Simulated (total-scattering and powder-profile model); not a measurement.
# Peak width and particle size: CsHgF₃

CsHgF₃ (space group Pm3̄m, No. 221), with a = 4.570 Å. The scattering of neutrons by spheres cut from this crystal, 1, 2 and 3.6 nm across, was summed over all pairs of atoms (Debye's formula). The particles keep the crystal's positions; real surfaces would relax.

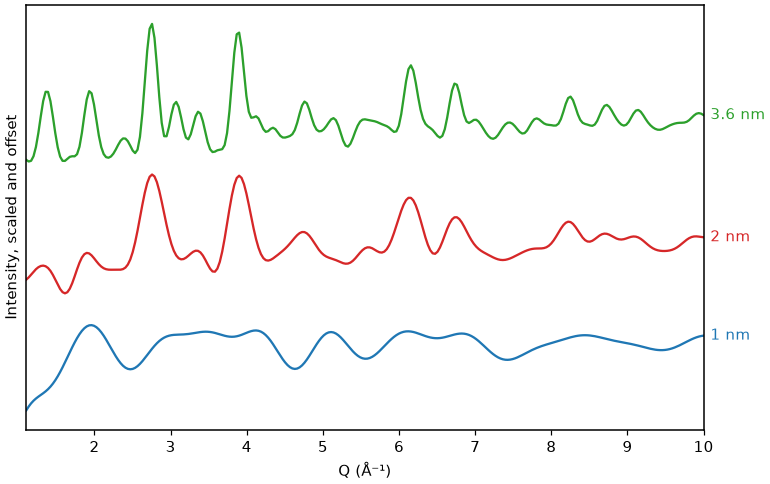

The strongest peak of the largest particle stands at 2.76 Å⁻¹. Its width at half height, counted from the valleys beside it, shrinks from 0.34 Å⁻¹ at 2 nm to 0.18 Å⁻¹ at 3.6 nm. A sphere of diameter D gives peaks about 7/D wide, 0.19 Å⁻¹ for 3.6 nm. The smallest particle has only 21 atoms, the largest 1299. With so few, the lines of the crystal become broad humps. Cut out around one atom, the smallest sphere doesn't have the crystal's composition either: it holds 7 Hg, 8 Cs and 6 F atoms.

Values given without a source come from calculations.
